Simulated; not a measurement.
# How the atoms of LaN vibrate

LaN in the hexagonal space group P6₃mc; a = 4.101 Å and c = 5.720 Å. The arrows show how the atoms move in two of the vibrations at the zone centre; half a period later all arrows turn round. Modes computed with LDA by linear response (a plane-wave cutoff of 420 eV and 9 × 9 × 6 k-points), at the computed lattice constants.

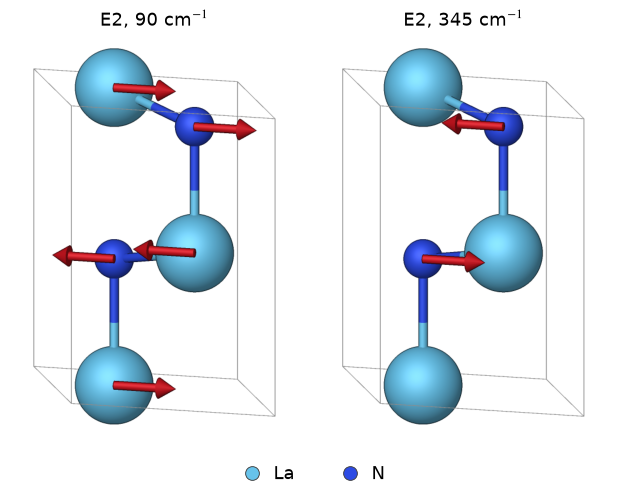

- The E2 mode at 90 cm⁻¹ is twofold, so the motion can also point elsewhere; in it La has 91 % of the kinetic energy. It absorbs no infrared light.
- The E2 mode at 345 cm⁻¹ is twofold, so the motion can also point elsewhere; in it N has 91 % of the kinetic energy. It absorbs no infrared light.

LaN normally takes another structure (Fm3̄m).

The run (DFPT phonons, LDA, LaN, 4 atoms, k-mesh 9×9×6, cutoff 420 eV) took 84 s on 2 threads of Intel Xeon 6975P-C (Granite Rapids), shared host.
